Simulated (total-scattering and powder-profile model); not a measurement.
# Thermal motion in the pair distribution function of NiSe

Sederholmite (NiSe) (space group P6₃/mmc, No. 194), a = 3.661 Å and c = 5.356 Å. G(r) was computed for X-rays from the same positions with three strengths of thermal motion, and cut at Q = 22 Å⁻¹.

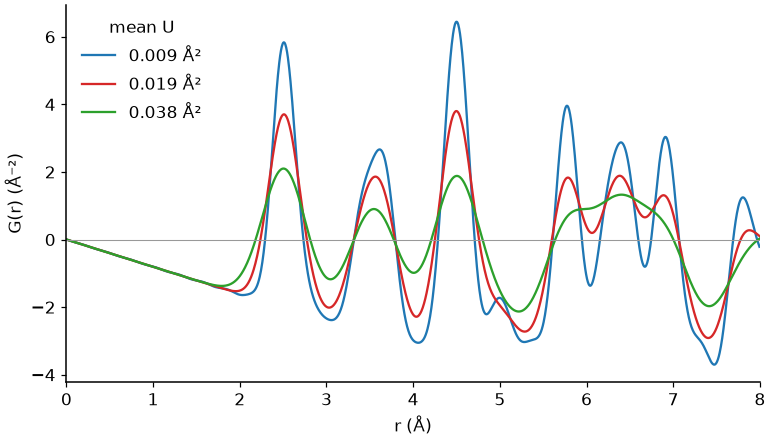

The highest peak shown, at 4.50 Å, sinks from 6.4 to 1.9 Å⁻² as the mean square displacement of the atoms (along one direction) goes from 0.009 to 0.038 Å². A pair's distance spreads by the displacements of both atoms, so its peak has the variance Uᵢ + Uⱼ; the number of pairs, and with it the area, stays. The model lets near neighbours move partly together, which keeps the first peaks sharper than the far ones.
